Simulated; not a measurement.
**P: energies, forces and stress near the listed structure**

A set of self-consistent runs on P under further strains and shifts, swapped elements, distortions that keep the symmetry, other functionals, to map its energy surface near the listed cell.

Computed with an electronic-structure code (DFT PBE, scalar-relativistic, plane waves, PAW, unless a step's input says otherwise).

## Step 1: The system as given

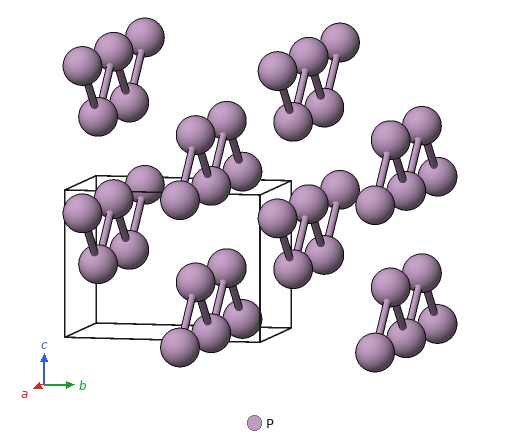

Start, viewed slightly off an axis; phosphorus pink. 2×2×2 cells are drawn. The cell drawn here is the conventional one.

As a file:

```cif
data_structure
_symmetry_space_group_name_H-M 'P 1'
_symmetry_Int_Tables_number 1
_cell_length_a 3.5557
_cell_length_b 3.5557
_cell_length_c 3.5557
_cell_angle_alpha 123.188
_cell_angle_beta 89.958
_cell_angle_gamma 116.958
_cell_volume 31.63
loop_
_atom_site_label
_atom_site_type_symbol
_atom_site_fract_x
_atom_site_fract_y
_atom_site_fract_z
_atom_site_occupancy
P1 P 0.80331 0.05331 0.75000 1
P2 P 0.19669 0.94669 0.25000 1
```

The structure comes from the Materials Project (structure only).

## Step 2: One element swapped, cell strained: P → N, first probe

Against the listed cell: N takes all sites of P, and lengths are scaled by 0.798 as a first guess of the size; strain xx, yy, zz, yz, xz, xy = -3.1, -3.1, -3.1, +0.0, +0.0, +0.0 %.

Input file input.yaml:

```yaml
crystal:
  lattice:
    - [-1.3087619166, 1.9460435533, 1.4383096925]
    - [1.3087619166, -1.9460435533, 1.4383096925]
    - [1.3087619166, 1.9460435533, -1.4383096925]
  atoms:
    - { symbol: "N", position: [0.80330911, 0.05330911, 0.75] }
    - { symbol: "N", position: [0.19669089, 0.94669089, 0.25] }
basis:
  ecutwfc: 420
kpoints:
  mp_grid: { grid: [10, 10, 10] }
hamiltonian:
  xc: pbe
scf:
  occupations: { method: gaussian, width: 0.1 }
output:
  forces: true
  stress: true
  eigenvalues: true
```

The program printed:

```text
Warning: RAYON_NUM_THREADS=1 ignored (pool sized by the plan → 1); use --threads N
Engine: dft, x86_64-unknown-linux-gnu
Pseudopotentials: kind: paw
Pseudopotential: N, paw, valence charge 5, recommended cutoff 420 eV (normal), N.paw
Functional definition: PBE
  parameter kappa = 0.804
  parameter beta = 0.06672455060314922
  exchange = pbe_x(kappa = kappa, mu = beta*pi^2/3)
  correlation = pbe_c(beta = beta)
Crystal: 2 atoms, lattice volume = 14.653 Å³
Basis set: ecut = 420 eV, 299 PW (Γ), exchange–correlation on 40×40×40 points (8 copies of the dense FFT grid, shifted against one another)
Bands: 9, of which v1, the nominal top of the filled ones, is band 5 counted from 1 (4 counted from 0)
Symmetry: 8 space group operations
Space group: Imma (ITA 74), of the structure as read, at distance tolerance 2.4e-5 Å
k-points: 171 of 1000
Non-local potential: N, projectors of the file, l = 0: 2, l = 1: 2, l = 2: 1
PAW form: soft (Blöchl's): semilocal exchange-correlation on the pseudo side does not see the compensation charge
PAW one-centre angular grid: N, 110 points (default); XC on 64 Gauss nodes
Initial density: superposition of atomic densities (neutral atoms: chi_scale 0, normalization atom), corrected by the library's trained network
Initial wavefunctions: pseudopotential atomic-orbital guess
Functional: x = pbe(κ = 0.804, μ = 0.2195149727645171), c = pbe(β = 0.06672455060314922)
SCF iter   1: F=—  HF=-762.388252 eV  |F-HF|=—  |Δ(HF+E_count)|=         —  Δρ=7.03e-3  dr2=2.06e-3  ethr=1.77e-3  ⟨swp⟩=4.5  Hψ=9155  notcnv=0
preconditioner: auto → none  [insulator: Δε(μ)=0.297 eV  Ē_g=15.072 eV  σ=0.100 eV  W_gap=0.66  n_scr=0 (ndim 8)  ℏωp=30.7 eV  f_vac=0.000  D(μ)=0.13/eV (n_scr^D=0)  ε∞_Penn≈5.1]
SCF iter   2: F=—  HF=-762.388032 eV  |F-HF|=—  |Δ(HF+E_count)|=   2.21e-4  Δρ=3.10e-3  dr2=3.33e-4  ethr=2.06e-5  ⟨swp⟩=1.2  Hψ=3004  notcnv=0
SCF iter   3: F=—  HF=-762.388222 eV  |F-HF|=—  |Δ(HF+E_count)|=   1.90e-4  Δρ=3.92e-4  dr2=4.94e-6  ethr=3.33e-6  ⟨swp⟩=2.0  Hψ=2382  notcnv=0
SCF iter   4: F=—  HF=-762.388230 eV  |F-HF|=—  |Δ(HF+E_count)|=   8.29e-6  Δρ=3.37e-5  dr2=7.09e-8  ethr=4.94e-8  ⟨swp⟩=2.6  Hψ=2420  notcnv=0
iter 5 did not close the SCF: its close was put off for the readings that it lacked (scf_convergence_deferred on its scf_iter line)
SCF iter   5: F=-762.388230 eV  HF=-762.388230 eV  |F-HF|=1.18e-9  |Δ(HF+E_count)|=   8.69e-8  Δρ=5.37e-6  dr2=1.84e-9  ethr=7.09e-10  ⟨swp⟩=2.1  Hψ=2346  notcnv=0
SCF iter   6: F=-762.388230 eV  HF=-762.388230 eV  |F-HF|=4.79e-11  |Δ(HF+E_count)|=   1.60e-9  Δρ=6.53e-7  dr2=1.57e-11  ethr=1.84e-11  ⟨swp⟩=1.3  Hψ=4623  notcnv=0
SCF 1 converged in 6 iterations: F = -762.388230 eV  dr2 = 1.57e-11
SCF converged after 6 iterations
Free energy (F): -762.388230 eV
Harris-Foulkes:  -762.388230 eV  (|F-HF|=4.79e-11)
Internal energy: -762.387573 eV  (E = F + TS)
E sigma→0 (E₀):  -762.387901 eV
Entropy (-TS):   -0.000657 eV (-0.329 meV/atom)
Fermi energy:    9.094959 eV
--- Per-component energies (eV) ---
  E_band       = 4.516035
  E_kinetic    = 242.456600
  E_local      = -271.960653  (includes V_loc(G=0)·N_el)
  E_nonlocal   = 93.626352
  E_hartree    = 60.897021
  E_xc         = -116.399855
  E_vxc        = -147.770131  (∫ρ·V_xc dr)
  E_paw        = -250.489848  (= ΣΔE_a)
  E_vpaw       = -33.630322  (= ΣTr[D̂ρ^β])
  E_aug_tail   = 0.000142  (compensation charges beyond the density's cutoff)
  E_ewald      = -520.517332
  E_smearing   = -0.000657  (= −TS)
  E_closure    = -0.000000  (closes the sum)
  Σ components = -762.388230   (vs F -762.388230, Δ=0.00e0)
--- Forces (eV/Å), atoms counted from 1 ---
  atom   1  N      0.00000000    -0.00000000     4.39296779
  atom   2  N     -0.00000000     0.00000000    -4.39296779
  max |Σ_I F_I| component: 0.00e0 eV/Å
--- Stress (GPa, compression-positive) ---
      -45.855616       0.000000       0.000000
        0.000000       0.322302      -0.000000
        0.000000      -0.000000     -14.864284
  P = ⅓ Tr σ = -20.1325 GPa (-201.325 kbar)
--- Band table (eV; the first three rows and the last of 171) ---
  k-point 0: bands = ["-12.4748", "3.4919", "5.5320", "5.5684", "6.5380", "11.0925", "12.2761", "12.9670", "27.3020"]
  k-point 1: bands = ["-12.2334", "2.4199", "5.5139", "5.7467", "6.8605", "10.9809", "12.3256", "12.7103", "26.8841"]
  k-point 2: bands = ["-11.5149", "0.3316", "5.4789", "5.6674", "7.5273", "10.6519", "12.0813", "12.2769", "25.3140"]
  k-point 170: bands = ["-7.7979", "-1.2090", "-0.6159", "3.2157", "3.4504", "12.6224", "14.5318", "15.2330", "22.2343"]
```

Wall time 2.1 s (1 thread of an x86-64 CPU, shared host); peak memory 0.34 GiB.

## Step 3: Substitution of an element, cell strained: P → N

input.yaml, as its differences from that of step 2:

```diff
@@ -11,3 +11,3 @@
 kpoints:
-  mp_grid: { grid: [10, 10, 10] }
+  mp_grid: { grid: [22, 22, 22] }
 hamiltonian:
@@ -20 +20,2 @@
   eigenvalues: true
+  populations: true
```

The program printed:

```text
Warning: RAYON_NUM_THREADS=1 ignored (pool sized by the plan → 1); use --threads N
[... 8 set-up lines as earlier in the session ...]
Crystal: 2 atoms, lattice volume = 14.653 Å³
Basis set: ecut = 420 eV, 299 PW (Γ), exchange–correlation on 40×40×40 points (8 copies of the dense FFT grid, shifted against one another)
Bands: 9, of which v1, the nominal top of the filled ones, is band 5 counted from 1 (4 counted from 0)
[... 2 set-up lines as earlier in the session ...]
k-points: 1530 of 10648
[... 6 set-up lines as earlier in the session ...]
SCF iter   1: F=—  HF=-762.386163 eV  |F-HF|=—  |Δ(HF+E_count)|=         —  Δρ=6.51e-3  dr2=1.76e-3  ethr=1.77e-3  ⟨swp⟩=4.4  Hψ=82023  notcnv=0
preconditioner: auto → none  [metal: Δε(μ)=0.012 eV  Ē_g=15.070 eV  σ=0.100 eV  W_gap=0.07  n_scr=0 (ndim 8)  ℏωp=30.7 eV  f_vac=0.000  D(μ)=0.12/eV (n_scr^D=0)]
SCF iter   2: F=—  HF=-762.386036 eV  |F-HF|=—  |Δ(HF+E_count)|=   1.27e-4  Δρ=2.88e-3  dr2=2.90e-4  ethr=1.76e-5  ⟨swp⟩=1.3  Hψ=27476  notcnv=0
SCF iter   3: F=—  HF=-762.386240 eV  |F-HF|=—  |Δ(HF+E_count)|=   2.04e-4  Δρ=3.68e-4  dr2=4.50e-6  ethr=2.90e-6  ⟨swp⟩=2.0  Hψ=21378  notcnv=0
SCF iter   4: F=—  HF=-762.386248 eV  |F-HF|=—  |Δ(HF+E_count)|=   7.93e-6  Δρ=3.03e-5  dr2=6.09e-8  ethr=4.50e-8  ⟨swp⟩=2.6  Hψ=21783  notcnv=0
iter 5 did not close the SCF: its close was put off for the readings that it lacked (scf_convergence_deferred on its scf_iter line)
SCF iter   5: F=-762.386248 eV  HF=-762.386248 eV  |F-HF|=1.36e-9  |Δ(HF+E_count)|=   6.99e-8  Δρ=5.15e-6  dr2=1.63e-9  ethr=6.09e-10  ⟨swp⟩=2.1  Hψ=21042  notcnv=0
SCF iter   6: F=-762.386248 eV  HF=-762.386248 eV  |F-HF|=4.52e-11  |Δ(HF+E_count)|=   1.72e-9  Δρ=6.45e-7  dr2=1.58e-11  ethr=1.63e-11  ⟨swp⟩=1.2  Hψ=41394  notcnv=0
SCF 1 converged in 6 iterations: F = -762.386248 eV  dr2 = 1.58e-11
SCF converged after 6 iterations
Free energy (F): -762.386248 eV
Harris-Foulkes:  -762.386248 eV  (|F-HF|=4.52e-11)
Internal energy: -762.385678 eV  (E = F + TS)
E sigma→0 (E₀):  -762.385963 eV
Entropy (-TS):   -0.000570 eV (-0.285 meV/atom)
Fermi energy:    9.167636 eV
--- Per-component energies (eV) ---
  E_band       = 4.522240
  E_kinetic    = 242.462698
  E_local      = -271.966108  (includes V_loc(G=0)·N_el)
  E_nonlocal   = 93.624502
  E_hartree    = 60.900988
  E_xc         = -116.397994
  E_vxc        = -147.767679  (∫ρ·V_xc dr)
  E_paw        = -250.492576  (= ΣΔE_a)
  E_vpaw       = -33.633295  (= ΣTr[D̂ρ^β])
  E_aug_tail   = 0.000142  (compensation charges beyond the density's cutoff)
  E_ewald      = -520.517332
  E_smearing   = -0.000570  (= −TS)
  E_closure    = 0.000000  (closes the sum)
  Σ components = -762.386248   (vs F -762.386248, Δ=0.00e0)
--- Forces (eV/Å), atoms counted from 1 ---
  atom   1  N      0.00000000    -0.00000000     4.42026006
  atom   2  N     -0.00000000     0.00000000    -4.42026006
  max |Σ_I F_I| component: 0.00e0 eV/Å
--- Stress (GPa, compression-positive) ---
      -46.016841       0.000000       0.000000
        0.000000       0.235462      -0.000000
        0.000000      -0.000000     -14.710585
  P = ⅓ Tr σ = -20.1640 GPa (-201.640 kbar)
--- Band table (eV; the first three rows and the last of 1530) ---
  k-point 0: bands = ["-12.4748", "3.4931", "5.5340", "5.5687", "6.5369", "11.0915", "12.2767", "12.9675", "27.3024"]
  k-point 1: bands = ["-12.4249", "3.2288", "5.5306", "5.6465", "6.6021", "11.0685", "12.2904", "12.9118", "27.3198"]
  k-point 2: bands = ["-12.2753", "2.5792", "5.5188", "5.7393", "6.8054", "10.9994", "12.3207", "12.7534", "27.0832"]
  k-point 1529: bands = ["-7.7980", "-1.2085", "-0.6169", "3.2160", "3.4529", "12.6227", "14.5325", "15.2324", "22.2359"]
--- Löwdin populations: 2 sites ---
  site symbol       q [e]
     0      N      4.9857
     1      N      4.9857
  spilling = 0.002860 (of n_electrons = 10.000000)
```

It took 30 s on 1 thread of an x86-64 CPU, shared host; peak memory 0.53 GiB.

Per atom:

```
atom  Löwdin electrons
  N1              4.99
  N2              4.99
```

## Step 4: A distortion of lower symmetry

Against the listed cell: strain xx, yy, zz, yz, xz, xy = +6.2, -1.5, +2.7, +0.0, +1.2, +0.0 %; atoms moved by 0.03 Å root mean square, at most 0.03 Å.

Input file input.yaml:

```yaml
crystal:
  lattice:
    - [-1.7735402476, 2.4761799792, 1.8891652478]
    - [1.8184151591, -2.4761799792, 1.9299983003]
    - [1.7735402476, 2.4761799792, -1.8891652478]
  atoms:
    - { symbol: P, position: [0.8113779284, 0.0614515748, 0.7500736463] }
    - { symbol: P, position: [0.1886220716, 0.9385484252, 0.2499263537] }
basis:
  ecutwfc: 420
kpoints:
  mp_grid: { grid: [14, 14, 14] }
hamiltonian:
  xc: pbe
scf:
  occupations: { method: gaussian, width: 0.1 }
output:
  forces: true
  stress: true
  eigenvalues: true
```

The program printed:

```text
Warning: RAYON_NUM_THREADS=1 ignored (pool sized by the plan → 1); use --threads N
[... 2 set-up lines as earlier in the session ...]
Pseudopotential: P, paw, valence charge 5, recommended cutoff 420 eV (normal), P.paw
[... 5 set-up lines as earlier in the session ...]
Crystal: 2 atoms, lattice volume = 33.964 Å³
Basis set: ecut = 420 eV, 655 PW (Γ), exchange–correlation on 48×50×48 points (8 copies of the dense FFT grid, shifted against one another)
Bands: 9, of which v1, the nominal top of the filled ones, is band 5 counted from 1 (4 counted from 0)
Symmetry: 4 space group operations
Space group: C2/m (ITA 12), of the structure as read, at distance tolerance 3.2e-5 Å
k-points: 744 of 2744
Non-local potential: P, projectors of the file, l = 0: 2, l = 1: 2, l = 2: 2
[... 1 set-up line as earlier in the session ...]
PAW one-centre angular grid: P, 110 points (default); XC on 64 Gauss nodes
[... 3 set-up lines as earlier in the session ...]
SCF iter   1: F=—  HF=-1511.158157 eV  |F-HF|=—  |Δ(HF+E_count)|=         —  Δρ=3.93e-3  dr2=5.20e-3  ethr=1.77e-3  ⟨swp⟩=6.7  Hψ=58931  notcnv=0
preconditioner: auto → none  [metal: Δε(μ)=0.008 eV  Ē_g=10.544 eV  σ=0.100 eV  W_gap=0.05  n_scr=8 (ndim 8)  ℏωp=20.1 eV  f_vac=0.000  D(μ)=0.35/eV (n_scr^D=0)  sad-step TF]
SCF iter   2: F=—  HF=-1511.156938 eV  |F-HF|=—  |Δ(HF+E_count)|=   1.22e-3  Δρ=2.30e-3  dr2=1.92e-3  ethr=5.20e-5  ⟨swp⟩=1.7  Hψ=14313  notcnv=0
SCF iter   3: F=—  HF=-1511.156601 eV  |F-HF|=—  |Δ(HF+E_count)|=   3.36e-4  Δρ=5.42e-4  dr2=1.40e-4  ethr=1.92e-5  ⟨swp⟩=2.6  Hψ=10610  notcnv=0
SCF iter   4: F=—  HF=-1511.156553 eV  |F-HF|=—  |Δ(HF+E_count)|=   4.82e-5  Δρ=1.48e-4  dr2=5.41e-6  ethr=1.40e-6  ⟨swp⟩=2.7  Hψ=9914  notcnv=0
SCF iter   5: F=—  HF=-1511.156552 eV  |F-HF|=—  |Δ(HF+E_count)|=   1.05e-6  Δρ=3.80e-5  dr2=6.72e-7  ethr=5.41e-8  ⟨swp⟩=2.4  Hψ=10769  notcnv=0
SCF iter   6: F=-1511.156552 eV  HF=-1511.156552 eV  |F-HF|=4.01e-8  |Δ(HF+E_count)|=   1.92e-7  Δρ=1.22e-5  dr2=6.27e-8  ethr=1.00e-9  ⟨swp⟩=8.3  Hψ=40910  notcnv=0
SCF 1 converged in 6 iterations: F = -1511.156552 eV  dr2 = 6.27e-8
SCF converged after 6 iterations
Free energy (F): -1511.156552 eV
Harris-Foulkes:  -1511.156552 eV  (|F-HF|=4.01e-8)
Internal energy: -1511.154688 eV  (E = F + TS)
E sigma→0 (E₀):  -1511.155620 eV
Entropy (-TS):   -0.001864 eV (-0.932 meV/atom)
Fermi energy:    9.324577 eV
--- Per-component energies (eV) ---
  E_band       = 24.401121
  E_kinetic    = 138.830692
  E_local      = -81.873727  (includes V_loc(G=0)·N_el)
  E_nonlocal   = 67.263867
  E_hartree    = 17.991830
  E_xc         = -122.374174
  E_vxc        = -120.875026  (∫ρ·V_xc dr)
  E_paw        = -1138.484729  (= ΣΔE_a)
  E_vpaw       = -14.927320  (= ΣTr[D̂ρ^β])
  E_aug_tail   = 0.000007  (compensation charges beyond the density's cutoff)
  E_ewald      = -392.508454
  E_smearing   = -0.001864  (= −TS)
  E_closure    = -0.000000  (closes the sum)
  Σ components = -1511.156552   (vs F -1511.156552, Δ=0.00e0)
--- Forces (eV/Å), atoms counted from 1 ---
  atom   1  P      0.08288152    -0.00000000    -0.28731380
  atom   2  P     -0.08288152     0.00000000     0.28731380
  max |Σ_I F_I| component: 0.00e0 eV/Å
--- Stress (GPa, compression-positive) ---
       -8.219359       0.000000      -2.056203
        0.000000       4.505191      -0.000000
       -2.056202      -0.000000      -3.336887
  P = ⅓ Tr σ = -2.3504 GPa (-23.504 kbar)
--- Band table (eV; the first three rows and the last of 744) ---
  k-point 0: bands = ["-6.5419", "5.7978", "6.2381", "6.6279", "6.8728", "10.9451", "11.0166", "12.6196", "14.0007"]
  k-point 1: bands = ["-6.4629", "4.8700", "6.3591", "6.7873", "7.1606", "11.1023", "11.1315", "12.3840", "13.9681"]
  k-point 2: bands = ["-6.2262", "3.5678", "6.2455", "6.6050", "7.7988", "11.2475", "11.3962", "11.9145", "13.8059"]
  k-point 743: bands = ["-2.9572", "0.7735", "1.3474", "3.8352", "4.6733", "9.2057", "15.2103", "17.2514", "17.7446"]
```

Wall time 20 s (1 thread of an x86-64 CPU, shared host); peak memory 0.56 GiB.

## Step 5: A change within the space group

The change: strain xx, yy, zz, yz, xz, xy = -2.0, -9.7, +0.6, +0.0, +0.0, +0.0 %; atoms moved by 0.25 Å root mean square, at most 0.25 Å.

Input file input.yaml:

```yaml
crystal:
  lattice:
    - [-1.6583395312, 2.272250398, 1.8709529149]
    - [1.6583395312, -2.272250398, 1.8709529149]
    - [1.6583395312, 2.272250398, -1.8709529149]
  atoms:
    - { symbol: P, position: [0.8705515825, 0.1205515825, 0.75] }
    - { symbol: P, position: [0.1294484175, 0.8794484175, 0.25] }
basis:
  ecutwfc: 420
kpoints:
  mp_grid: { grid: [16, 16, 16] }
hamiltonian:
  xc: pbe
scf:
  occupations: { method: gaussian, width: 0.1 }
output:
  forces: true
  stress: true
  eigenvalues: true
```

The program printed:

```text
Warning: RAYON_NUM_THREADS=1 ignored (pool sized by the plan → 1); use --threads N
[... 8 set-up lines as earlier in the session ...]
Crystal: 2 atoms, lattice volume = 28.200 Å³
Basis set: ecut = 420 eV, 569 PW (Γ), exchange–correlation on 48×48×48 points (8 copies of the dense FFT grid, shifted against one another)
Bands: 9, of which v1, the nominal top of the filled ones, is band 5 counted from 1 (4 counted from 0)
[... 1 set-up line as earlier in the session ...]
Space group: Imma (ITA 74), of the structure as read, at distance tolerance 3.0e-5 Å
k-points: 621 of 4096
[... 6 set-up lines as earlier in the session ...]
SCF iter   1: F=—  HF=-1509.226211 eV  |F-HF|=—  |Δ(HF+E_count)|=         —  Δρ=4.79e-3  dr2=4.60e-3  ethr=1.77e-3  ⟨swp⟩=6.6  Hψ=52124  notcnv=0
preconditioner: auto → none  [metal: Δε(μ)=0.005 eV  Ē_g=12.098 eV  σ=0.100 eV  W_gap=0.03  n_scr=4 (ndim 8)  ℏωp=22.1 eV  f_vac=0.000  D(μ)=0.76/eV (n_scr^D=4)  sad-step TF]
SCF iter   2: F=—  HF=-1509.225629 eV  |F-HF|=—  |Δ(HF+E_count)|=   5.82e-4  Δρ=2.87e-3  dr2=1.79e-3  ethr=4.60e-5  ⟨swp⟩=2.1  Hψ=12088  notcnv=0  defer=2
SCF iter   3: F=—  HF=-1509.225651 eV  |F-HF|=—  |Δ(HF+E_count)|=   2.21e-5  Δρ=1.04e-3  dr2=3.96e-4  ethr=1.79e-5  ⟨swp⟩=2.8  Hψ=9197  notcnv=0  defer=2
SCF iter   4: F=—  HF=-1509.225508 eV  |F-HF|=—  |Δ(HF+E_count)|=   1.42e-4  Δρ=3.28e-4  dr2=2.91e-5  ethr=3.96e-6  ⟨swp⟩=2.4  Hψ=8394  notcnv=0  defer=2
SCF iter   5: F=—  HF=-1509.225496 eV  |F-HF|=—  |Δ(HF+E_count)|=   1.25e-5  Δρ=5.38e-5  dr2=8.74e-7  ethr=2.91e-7  ⟨swp⟩=2.5  Hψ=9004  notcnv=0  defer=2
SCF iter   6: F=—  HF=-1509.225496 eV  |F-HF|=—  |Δ(HF+E_count)|=   1.89e-7  Δρ=2.33e-5  dr2=1.53e-7  ethr=8.74e-9  ⟨swp⟩=2.7  Hψ=8949  notcnv=0  defer=2
SCF iter   7: F=-1509.225496 eV  HF=-1509.225496 eV  |F-HF|=1.05e-8  |Δ(HF+E_count)|=   4.91e-8  Δρ=7.38e-6  dr2=1.55e-8  ethr=1.00e-9  ⟨swp⟩=7.3  Hψ=30874  notcnv=0
SCF 1 converged in 7 iterations: F = -1509.225496 eV  dr2 = 1.55e-8
SCF converged after 7 iterations
Free energy (F): -1509.225496 eV
Harris-Foulkes:  -1509.225496 eV  (|F-HF|=1.05e-8)
Internal energy: -1509.221637 eV  (E = F + TS)
E sigma→0 (E₀):  -1509.223567 eV
Entropy (-TS):   -0.003858 eV (-1.929 meV/atom)
Fermi energy:    11.485810 eV
--- Per-component energies (eV) ---
  E_band       = 39.376755
  E_kinetic    = 154.283615
  E_local      = -84.262631  (includes V_loc(G=0)·N_el)
  E_nonlocal   = 69.464326
  E_hartree    = 21.566121
  E_xc         = -127.705594
  E_vxc        = -127.754690  (∫ρ·V_xc dr)
  E_paw        = -1139.236109  (= ΣΔE_a)
  E_vpaw       = -15.485642  (= ΣTr[D̂ρ^β])
  E_aug_tail   = 0.000006  (compensation charges beyond the density's cutoff)
  E_ewald      = -403.331372
  E_smearing   = -0.003858  (= −TS)
  E_closure    = 0.000000  (closes the sum)
  Σ components = -1509.225496   (vs F -1509.225496, Δ=0.00e0)
--- Forces (eV/Å), atoms counted from 1 ---
  atom   1  P      0.00000000     0.00000000    -6.59947555
  atom   2  P      0.00000000     0.00000000     6.59947555
  max |Σ_I F_I| component: 8.88e-16 eV/Å
--- Stress (GPa, compression-positive) ---
       86.517809       0.000000       0.000000
        0.000000      12.719311       0.000000
        0.000000       0.000000      33.398399
  P = ⅓ Tr σ = 44.2118 GPa (442.118 kbar)
--- Band table (eV; the first three rows and the last of 621) ---
  k-point 0: bands = ["-6.3882", "6.3291", "9.4157", "9.5012", "9.8780", "11.0291", "12.9532", "15.9303", "16.0375"]
  k-point 1: bands = ["-6.3174", "6.0324", "8.9800", "9.1625", "10.3175", "11.3238", "13.3016", "15.8023", "15.8397"]
  k-point 2: bands = ["-6.1053", "5.2293", "8.3630", "8.6848", "10.7743", "11.8753", "14.1453", "15.4333", "15.5920"]
  k-point 620: bands = ["-2.7715", "2.5195", "3.4780", "4.2640", "8.1029", "9.4130", "19.6648", "21.9073", "22.2215"]
```

It took 17 s on 1 thread of an x86-64 CPU, shared host; peak memory 0.49 GiB.

[end of part 1 of 2]
